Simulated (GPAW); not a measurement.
The O K edge of atom 3 in BaIrO3 (Pm-3m), with 2 Ir at 2.05 Å (linear, site symmetry 4/mmm), was computed in 2 ways: excited-electron core hole (neutral cell) and no core hole. Program and functional: GPAW, LDA, without spin-orbit coupling, Gaussian full width 0.9 eV up to 4 eV, rising linearly to 3.5 eV at 25 eV; cells of 5 and 10 atoms (the run without a hole in the smaller).

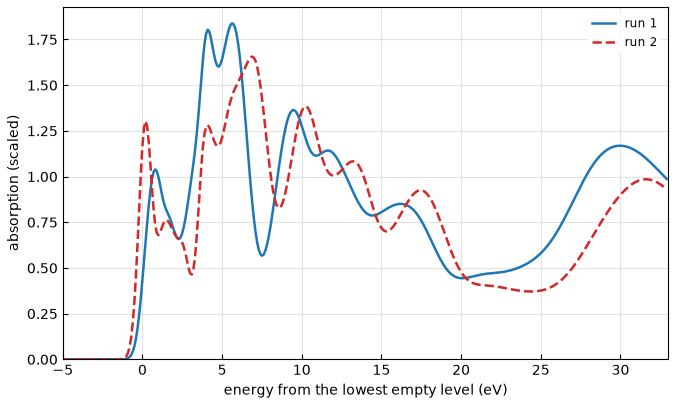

Each run is counted from its own lowest empty level or Fermi level and scaled to a mean of 1 over its first 20 eV.

Which run is which?

Run 1: excited-electron core hole (neutral cell) (area from −2 to 6 eV 7.4, main maxima 0.8 eV (1.04), 4.1 eV (1.80), 5.6 eV (1.84), 9.5 eV (1.36) and 11.6 eV (1.14)). Run 2: no core hole (area from −2 to 6 eV 6.2, main maxima 0.2 eV (1.30), 4.1 eV (1.28), 6.9 eV (1.66) and 10.2 eV (1.38)). With each curve scaled to its own mean, the area from −2 to 6 eV with the hole is 7.4 against 6.2, and the centre of weight from −1 to 20 eV moves by -0.3 eV: the hole pulls the absorber's empty states down.

Measured cost of the runs behind these results (GPAW, LDA, BaIrO3, cutoff 500 eV), all on 4 MPI ranks of AMD EPYC 7R32 (Zen 2), shared host:

| run | atoms | k-mesh | spectrum's k-mesh | empty bands | core hole | wall time |
| --- | --- | --- | --- | --- | --- | --- |
| SCF | 5 | 6×6×6 | – | – | – | 14 s |
| core-level spectrum | 5 | 8×8×8 | 6×6×6 | 49 | – | 35 s |
| core-level spectrum | 10 | 5×5×5 | 6×6×6 | 95 | XCH | 71 s |

[Hosts, paths, dates, database ids (printed as entryN), source tags and the programs' standing remarks are cut or masked in the printed files.]

[Lists of maxima count a maximum above −3 eV only where it reaches 4 % of the highest in the window and stands out from its surroundings by 2 % of it (1.5 % where it reaches 55 %); shoulders and weaker maxima are passed over, and of the rest the first, up to two pre-edge ones and the few strongest are named.]

[This study's Quantum ESPRESSO runs used version 7.5.]
